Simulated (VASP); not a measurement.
# YNiC2: cell size against the level of theory, part 3 of 8

How close do the usual functionals, with and without dispersion, come to the cell of YNiC2? The start is a computed cell from the Materials Project.

VASP 6.6.1, plane waves and PAW; the level of theory is named at each step.

Still holding for the runs below: A U on the itinerant d states of such a compound is hard to justify; it moves the bands at the Fermi level.

So far. Step 2 (Magnetic order: ferromagnetic): The moments fall under 0.1 μB, and the mesh shows no gap. Step 3 (Magnetic order: antiferromagnetic, q = (0, 0, 1/2)): The energy lies -0.0 meV an atom from the first pattern, a difference of sampling, since both runs hold the same state. The moments fall under 0.1 μB, and the mesh shows no gap.

### Step 4. Magnetic order: antiferromagnetic, q = (1/2, 1/2, 1/2)

Level of this step: LDA, DFT+U (Ni d 4 eV), spin-polarised from an antiferromagnetic start; plane waves and PAW (Y_sv, Ni, C) (VASP).

Next, a pattern with opposite moments, which needs a doubled cell; q is given in the reciprocal vectors of the primitive cell.

Input file INCAR:

```
SYSTEM = YNiC2
PREC = Accurate
ENCUT = 520
EDIFF = 1E-06
NELM = 100
ISMEAR = -1
SIGMA = 0.05
LREAL = .FALSE.
ALGO = Normal
GGA = CA
NBANDS = 41
ISPIN = 2
MAGMOM = 0 0 1 -1 0 0 0 0
LDAU = .TRUE.
LDAUTYPE = 2
LDAUL = -1 2 -1
LDAUU = 0 4 0
LDAUJ = 0 0 0
LDAUPRINT = 1
LASPH = .TRUE.
LMAXMIX = 4
LORBIT = 11
LWAVE = .FALSE.
LCHARG = .FALSE.
KPAR = 8
ISIF = 2
```

Input file POSCAR:

```
YNiC2
1.0
    7.2210355200      0.0000000000      0.0000000000
    3.6105177600      2.2427958100      2.9912346600
    3.6105177600     -2.2427958100      2.9912346600
Y Ni C
2 2 4
Direct
    0.9968635300      0.0031364700      0.0031364700
    0.4968635300      0.0031364700      0.0031364700
    0.6365679100      0.6134320900      0.6134320900
    0.1365679100      0.6134320900      0.6134320900
    0.9467842800      0.4558403800      0.1505910600
    0.4467842800      0.4558403800      0.1505910600
    0.9467842800      0.1505910600      0.4558403800
    0.4467842800      0.1505910600      0.4558403800
```

Input file KPOINTS:

```
Automatic mesh
0
Gamma
6 6 6
0 0 0
```

The projector-augmented-wave data sets are Y_sv, Ni and C (PBE family, release 64).

Run with:

```sh
mpirun -np 8 vasp_std
```

Output:

```text
[banner, memory and clock lines left out]
running    8 mpi-ranks, on    1 nodes
 distrk:  each k-point on    1 cores,    8 groups
 distr:  one band on    1 cores,    1 groups

 POSCAR found type information on POSCAR Y NiC
 POSCAR found :  3 types and       8 ions
 [... a notice as in an earlier step ...]

 [... a notice as in an earlier step ...]

 LDA part: xc-table for (Slater(with rela. corr.)+CA(PZ))
 , standard interpolation
 POSCAR, INCAR and KPOINTS ok, starting setup
 FFT: planning ... GRIDC
 FFT: planning ... GRID_SOFT
 FFT: planning ... GRID
 WAVECAR not read
 entering main loop
       N       E                     dE             d eps       ncg     rms          rms(c)
DAV:   1     0.466025389233E+03    0.46603E+03   -0.26985E+04  7544   0.159E+03
DAV:   2    -0.166475029248E+02   -0.48267E+03   -0.45639E+03  7838   0.400E+02
DAV:   3    -0.723970916041E+02   -0.55750E+02   -0.53736E+02  9819   0.134E+02
DAV:   4    -0.760556983319E+02   -0.36586E+01   -0.36156E+01 10789   0.299E+01
DAV:   5    -0.762475122992E+02   -0.19181E+00   -0.19157E+00 11303   0.628E+00    0.501E+01
DAV:   6    -0.785923446188E+02   -0.23448E+01   -0.10986E+02  9738   0.136E+02    0.431E+01
DAV:   7    -0.658691068120E+02    0.12723E+02   -0.50629E+01 10264   0.110E+02    0.278E+01
DAV:   8    -0.666786722965E+02   -0.80957E+00   -0.10704E+01 11869   0.152E+01    0.219E+01
DAV:   9    -0.665811017976E+02    0.97570E-01   -0.43534E+00 10266   0.288E+01    0.767E+00
DAV:  10    -0.663328467394E+02    0.24826E+00   -0.10946E+00  9396   0.172E+01    0.237E+00
DAV:  11    -0.663412568316E+02   -0.84101E-02   -0.82486E-02 11309   0.162E+00    0.148E+00
DAV:  12    -0.663422515119E+02   -0.99468E-03   -0.77564E-03 10573   0.111E+00    0.595E-01
DAV:  13    -0.663416004884E+02    0.65102E-03   -0.19371E-03 11454   0.573E-01    0.287E-01
DAV:  14    -0.663415977963E+02    0.26921E-05   -0.20789E-04 11366   0.114E-01    0.186E-01
DAV:  15    -0.663415682364E+02    0.29560E-04   -0.38019E-05 11390   0.735E-02    0.838E-02
DAV:  16    -0.663415557128E+02    0.12524E-04   -0.60745E-05  9926   0.106E-01    0.132E-02
DAV:  17    -0.663415570158E+02   -0.13030E-05   -0.14092E-05  8200   0.211E-02    0.639E-03
DAV:  18    -0.663415569682E+02    0.47648E-07   -0.40796E-07  5830   0.641E-03
   1 F= -.66341557E+02 E0= -.66332763E+02  d E =-.175882E-01  mag=     0.0000
```

It took 1.7 min on 8 MPI ranks of AMD EPYC 7R43, shared host; peak memory 3.5 GiB; 14 min of CPU time.

OUTCAR, selected parts (step 4):

```text
  LATTYP: Found a body centered orthorhombic cell.
 ALAT       =     4.4855916200
 B/A-ratio  =     1.3337079759
 C/A-ratio  =     1.6098290107

The static configuration has the point symmetry C_2v.

 Found     46 irreducible k-points:

   k-points           NKPTS =     46   k-points in BZ     NKDIM =     46   number of bands    NBANDS=     41

   dimension x,y,z NGX =    54 NGY =   40 NGZ =   40
   dimension x,y,z NGXF=   108 NGYF=   80 NGZF=   80

   ENCUT  =  520.0 eV  38.22 Ry    6.18 a.u.  13.43  9.66  9.66*2*pi/ulx,y,z

   NELECT =      58.0000    total number of electrons

atom =   3  type =  2  l = 2

 onsite density matrix

spin component  1

  0.8784  0.0000 -0.0000  0.0000  0.0000
  0.0000  0.7645 -0.0000 -0.0000  0.0000
 -0.0000 -0.0000  0.8915 -0.0000  0.0168
  0.0000 -0.0000 -0.0000  0.9287  0.0000
  0.0000  0.0000  0.0168  0.0000  0.8865

spin component  2

  0.8784  0.0000 -0.0000  0.0000  0.0000
  0.0000  0.7645 -0.0000 -0.0000  0.0000
 -0.0000 -0.0000  0.8915 -0.0000  0.0168
  0.0000 -0.0000 -0.0000  0.9288  0.0000
  0.0000  0.0000  0.0168  0.0000  0.8865

 occupancies and eigenvectors

  o =  0.7645  v =  0.0000  1.0000 -0.0000 -0.0000 -0.0000  0.0000  0.0000  0.0000  0.0000  0.0000      0.0000  0.0000  0.0000  0.0000  0.0000  0.0000  0.0000  0.0000  0.0000  0.0000
  o =  0.7645  v =  0.0000  0.0000  0.0000  0.0000  0.0000  0.0000  1.0000  0.0000  0.0000 -0.0000      0.0000  0.0000  0.0000  0.0000  0.0000  0.0000  0.0000  0.0000  0.0000  0.0000
  o =  0.8720  v =  0.0000 -0.0000  0.6528  0.0000 -0.7575  0.0000  0.0000  0.0000  0.0000  0.0000      0.0000  0.0000  0.0000  0.0000  0.0000  0.0000  0.0000  0.0000  0.0000  0.0000
  o =  0.8720  v =  0.0000  0.0000  0.0000  0.0000  0.0000  0.0000 -0.0000  0.6527 -0.0000 -0.7576      0.0000  0.0000  0.0000  0.0000  0.0000  0.0000  0.0000  0.0000  0.0000  0.0000
  o =  0.8784  v =  1.0000  0.0000  0.0000  0.0000  0.0000  0.0000  0.0000  0.0000  0.0000  0.0000      0.0000  0.0000  0.0000  0.0000  0.0000  0.0000  0.0000  0.0000  0.0000  0.0000
  o =  0.8784  v =  0.0000  0.0000  0.0000  0.0000  0.0000  1.0000  0.0000  0.0000  0.0000  0.0000      0.0000  0.0000  0.0000  0.0000  0.0000  0.0000  0.0000  0.0000  0.0000  0.0000
  o =  0.9059  v =  0.0000  0.0000  0.7575 -0.0000  0.6528  0.0000  0.0000  0.0000  0.0000  0.0000      0.0000  0.0000  0.0000  0.0000  0.0000  0.0000  0.0000  0.0000  0.0000  0.0000
  o =  0.9059  v =  0.0000  0.0000  0.0000  0.0000  0.0000  0.0000 -0.0000  0.7576 -0.0000  0.6527      0.0000  0.0000  0.0000  0.0000  0.0000  0.0000  0.0000  0.0000  0.0000  0.0000
  o =  0.9287  v =  0.0000 -0.0000 -0.0000 -1.0000 -0.0000  0.0000  0.0000  0.0000  0.0000  0.0000      0.0000  0.0000  0.0000  0.0000  0.0000  0.0000  0.0000  0.0000  0.0000  0.0000
  o =  0.9288  v =  0.0000  0.0000  0.0000  0.0000  0.0000  0.0000  0.0000 -0.0000 -1.0000 -0.0000      0.0000  0.0000  0.0000  0.0000  0.0000  0.0000  0.0000  0.0000  0.0000  0.0000

atom =   4  type =  2  l = 2

 onsite density matrix

spin component  1

  0.8784  0.0000 -0.0000 -0.0000  0.0000
  0.0000  0.7645  0.0000 -0.0000  0.0000
 -0.0000  0.0000  0.8915 -0.0000  0.0168
 -0.0000 -0.0000 -0.0000  0.9288  0.0000
  0.0000  0.0000  0.0168  0.0000  0.8865

spin component  2

  0.8784  0.0000 -0.0000 -0.0000  0.0000
  0.0000  0.7645  0.0000 -0.0000  0.0000
 -0.0000  0.0000  0.8915 -0.0000  0.0168
 -0.0000 -0.0000 -0.0000  0.9287  0.0000
  0.0000  0.0000  0.0168  0.0000  0.8865

 occupancies and eigenvectors

  o =  0.7645  v =  0.0000  0.0000  0.0000  0.0000  0.0000  0.0000 -1.0000 -0.0000  0.0000  0.0000      0.0000  0.0000  0.0000  0.0000  0.0000  0.0000  0.0000  0.0000  0.0000  0.0000
  o =  0.7645  v =  0.0000 -1.0000  0.0000 -0.0000 -0.0000  0.0000  0.0000  0.0000  0.0000  0.0000      0.0000  0.0000  0.0000  0.0000  0.0000  0.0000  0.0000  0.0000  0.0000  0.0000
  o =  0.8720  v =  0.0000  0.0000  0.0000  0.0000  0.0000  0.0000  0.0000 -0.6528 -0.0000  0.7575      0.0000  0.0000  0.0000  0.0000  0.0000  0.0000  0.0000  0.0000  0.0000  0.0000
  o =  0.8720  v =  0.0000 -0.0000 -0.6527  0.0000  0.7576  0.0000  0.0000  0.0000  0.0000  0.0000      0.0000  0.0000  0.0000  0.0000  0.0000  0.0000  0.0000  0.0000  0.0000  0.0000
  o =  0.8784  v =  0.0000  0.0000  0.0000  0.0000  0.0000  1.0000  0.0000  0.0000  0.0000  0.0000      0.0000  0.0000  0.0000  0.0000  0.0000  0.0000  0.0000  0.0000  0.0000  0.0000
  o =  0.8784  v =  1.0000  0.0000  0.0000  0.0000  0.0000  0.0000  0.0000  0.0000  0.0000  0.0000      0.0000  0.0000  0.0000  0.0000  0.0000  0.0000  0.0000  0.0000  0.0000  0.0000
  o =  0.9059  v =  0.0000  0.0000  0.0000  0.0000  0.0000  0.0000 -0.0000  0.7575  0.0000  0.6528      0.0000  0.0000  0.0000  0.0000  0.0000  0.0000  0.0000  0.0000  0.0000  0.0000
  o =  0.9059  v =  0.0000  0.0000  0.7576 -0.0000  0.6527  0.0000  0.0000  0.0000  0.0000  0.0000      0.0000  0.0000  0.0000  0.0000  0.0000  0.0000  0.0000  0.0000  0.0000  0.0000
  o =  0.9287  v =  0.0000  0.0000  0.0000  0.0000  0.0000  0.0000  0.0000 -0.0000  1.0000 -0.0000      0.0000  0.0000  0.0000  0.0000  0.0000  0.0000  0.0000  0.0000  0.0000  0.0000
  o =  0.9288  v =  0.0000 -0.0000  0.0000  1.0000  0.0000  0.0000  0.0000  0.0000  0.0000  0.0000      0.0000  0.0000  0.0000  0.0000  0.0000  0.0000  0.0000  0.0000  0.0000  0.0000

 E-fermi :   6.4296

 spin component 1
 k-point     1 :       0.0000    0.0000    0.0000
  band No.  band energies     occupation
    ...
     25       4.3183      1.00000
     26       4.4376      1.00000
     27       4.5243      1.00000
     28       5.0064      1.00000
     29       5.9112      0.99997
     30       6.7798      0.00091
     31       6.9952      0.00001
     32       8.3326      0.00000
     33       8.3996      0.00000
     34      10.0018      0.00000
    ...

 k-point     2 :       0.1667   -0.0000   -0.0000
  band No.  band energies     occupation
    ...
     25       4.0965      1.00000
     26       4.3348      1.00000
     27       4.4937      1.00000
     28       4.8752      1.00000
     29       6.1402      0.99694
     30       6.9058      0.00007
     31       6.9366      0.00004
     32       7.9905      0.00000
     33       8.2874      0.00000
     34       9.6263      0.00000
    ...

 k-point     3 :       0.3333    0.0000    0.0000
  band No.  band energies     occupation
    ...
     24       3.7439      1.00000
     25       3.8105      1.00000
     26       3.8819      1.00000
     27       4.3829      1.00000
     28       4.4489      1.00000
     29       6.7587      0.00138
     30       6.9259      0.00005
     31       7.3438      0.00000
     32       7.4052      0.00000
     33       8.5601      0.00000
    ...

 k-point     4 :       0.5000   -0.0000   -0.0000
  band No.  band energies     occupation
    ...
     24       3.3884      1.00000
     25       3.8193      1.00000
     26       3.8193      1.00000
     27       4.2289      1.00000
     28       4.2290      1.00000
     29       6.8659      0.00016
     30       6.8659      0.00016
     31       7.7793      0.00000
     32       7.7793      0.00000
     33       9.0936      0.00000
    ...

  Total       -5.2529205     -6.4346343     -7.1211798      0.0000000      0.0000000      0.0000000
  in kB      -86.8643770   -106.4056655   -117.7586555      0.0000000      0.0000000      0.0000000
  external PRESSURE =    -103.6762327 kB  Pullay stress =       0.0000000 kB

  energy-cutoff  :      520.00
  volume of cell :       96.89
      direct lattice vectors                 reciprocal lattice vectors
     7.221035520  0.000000000  0.000000000     0.138484293  0.000000000 -0.167155057
     3.610517760  2.242795810  2.991234660     0.000000000  0.222936033  0.167155057
     3.610517760 -2.242795810  2.991234660     0.000000000 -0.222936033  0.167155057

 POSITION                                       TOTAL-FORCE (eV/Angst)
 -----------------------------------------------------------------------------------
      7.22104      0.00000      0.01876        -0.000000      0.000000     -0.003075
      3.61052      0.00000      0.01876        -0.000000      0.000000     -0.003075
      9.02629      0.00000      3.66984        -0.000000      0.000000     -0.117209
      5.41578      0.00000      3.66984        -0.000000      0.000000     -0.117209
      9.02629      0.68461      1.81398         0.000000     -0.109680      0.060142
      5.41578      0.68461      1.81398         0.000000     -0.109680      0.060142
      9.02629     -0.68461      1.81398         0.000000      0.109680      0.060142
      5.41578     -0.68461      1.81398         0.000000      0.109680      0.060142
 -----------------------------------------------------------------------------------
    total drift:                               -0.000089      0.000000      0.000327

  FREE ENERGIE OF THE ION-ELECTRON SYSTEM (eV)
  ---------------------------------------------------
  free  energy   TOTEN  =       -66.3415569682 eV

  energy  without entropy=      -66.3239688065  energy(sigma->0) =      -66.33276289

 total charge
# of ion       s       p       d       f       tot
--------------------------------------------------
    1        2.173   6.414   1.039   0.068   9.694
    2        2.173   6.414   1.039   0.068   9.694
    3        0.519   0.708   8.660   0.000   9.886
    4        0.519   0.708   8.660   0.000   9.886
    5        0.854   1.588   0.000   0.000   2.442
    6        0.854   1.588   0.000   0.000   2.442
    7        0.854   1.588   0.000   0.000   2.442
    8        0.854   1.588   0.000   0.000   2.442
--------------------------------------------------
tot          8.797  20.596  19.399   0.135  48.927

 magnetization (x)
# of ion       s       p       d       f       tot
--------------------------------------------------
    1        0.000   0.000   0.000   0.000   0.000
    2        0.000   0.000   0.000   0.000   0.000
    3        0.000   0.000  -0.000   0.000  -0.000
    4       -0.000  -0.000   0.000   0.000   0.000
    5        0.000   0.000   0.000   0.000   0.000
    6       -0.000  -0.000   0.000   0.000  -0.000
    7        0.000   0.000   0.000   0.000   0.000
    8       -0.000  -0.000   0.000   0.000  -0.000
--------------------------------------------------
tot          0.000   0.000   0.000   0.000   0.000

[... 1 part as in an earlier step ...]

[... 6 further parts left out ...]
```

This step gave:

| Item | Value |
| --- | --- |
| irreducible k-points | 46 |
| symmetry operations | 4 |
| free energy (TOTEN) | -66.3416 eV |
| energy at zero smearing | -66.3328 eV |
| Fermi energy | 6.430 eV |
| pressure | -10.37 GPa |

Force by atom:

```tsv
atom	x (eV/Å)	y (eV/Å)	z (eV/Å)	size
Y1	0.000	0.000	-0.003	0.003
Y2	0.000	0.000	-0.003	0.003
Ni3	0.000	0.000	-0.117	0.117
Ni4	0.000	0.000	-0.117	0.117
C5	0.000	-0.110	0.060	0.125
C6	0.000	-0.110	0.060	0.125
C7	0.000	0.110	0.060	0.125
C8	0.000	0.110	0.060	0.125
```

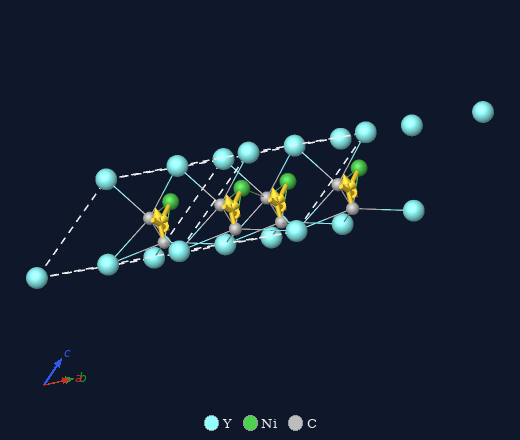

Force as arrows, the longest 0.125 eV/Å. Bonds to atoms that aren't drawn are left out. 1×2×1 cells are drawn. Some periodic images of atoms are drawn too.

The energy lies -1.2 meV an atom from the first pattern, a difference of sampling, since both runs hold the same state. The moments fall under 0.1 μB, and the mesh shows no gap.

[end of part 3 of 8]

[Lines on the potential files, build, host, timing and source positions are cut from VASP's logs without a mark.]

[Logs are printed without paths, hosts, clocks, repeated set-up lines and the standing remarks that a program may print on its own settings, such as how far it seeks lower states.]

[Hosts, paths, dates, database ids (printed as entryN), source tags and the programs' standing remarks are cut or masked in the printed files.]

[A measured line is paired with the nearest computed mode of its activity, which favours agreement.]

[In band tables of VASP the shares of atoms and orbitals are scaled to a sum of 1 inside the atoms' spheres.]
